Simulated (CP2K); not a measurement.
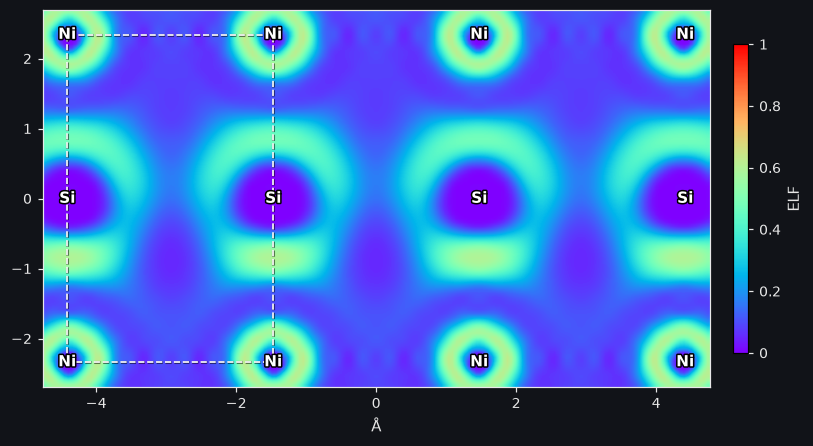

SiNi. ELF of the up spins on the (010) plane of the conventional cell.

Space group Pmmn; a structure from a database of computed crystals, not necessarily the ambient phase; computed pressure about 9 GPa in this cell; spin-polarised, but the moments vanished.

The calculation used Kohn-Sham DFT of a periodic cell, RPBE, GTH-PBE with UZH-TZVP basis (short-range sets on d metals) (CP2K 2026.2).

Read the bonding off the picture.

The section cuts through Ni and Si sites. Si–Ni (2.34 Å): the ELF is about 0.25 at the midpoint. The features right at Ni lie inside the core regions, where the map follows smoothed inner orbitals and isn't to be read closely.

The RPBE single point behind this (4 atoms in its input) took 3 min (wall time) on 2 MPI ranks of Arm Neoverse N1. The host was shared with other jobs, which can slow a run.
